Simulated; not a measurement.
# H on the I site in NaI: how the atoms around it move

H on the I site in NaI, a crystal with space group Fm3̄m: charge state +1, in a supercell of 54 atoms whose total spin moment was set to 1 μB. The atoms were relaxed with PBEsol.

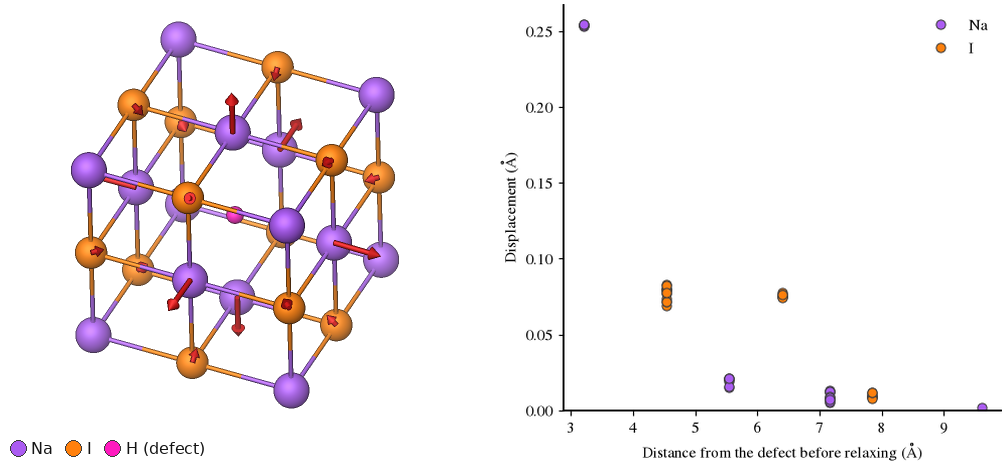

Left: the surroundings of the defect before relaxing, with arrows 6 times as long as the displacements. Right: how far each other atom moves.

The nearest neighbours of the H atom are six Na. Their distance from it grows from 3.20 to 3.46 Å on average. The largest displacement of another atom is 0.25 Å; beyond 6.8 Å, half the shortest distance between a defect and its periodic image, no atom moves by more than 0.02 Å.

Measured cost: 6.4 min on 4 threads of Arm Neoverse V1, shared host (relaxation of atoms, PBEsol, spin-polarised, Na27HI26, 54 atoms, charge +1, k-mesh 1×1×1, cutoff 420 eV).
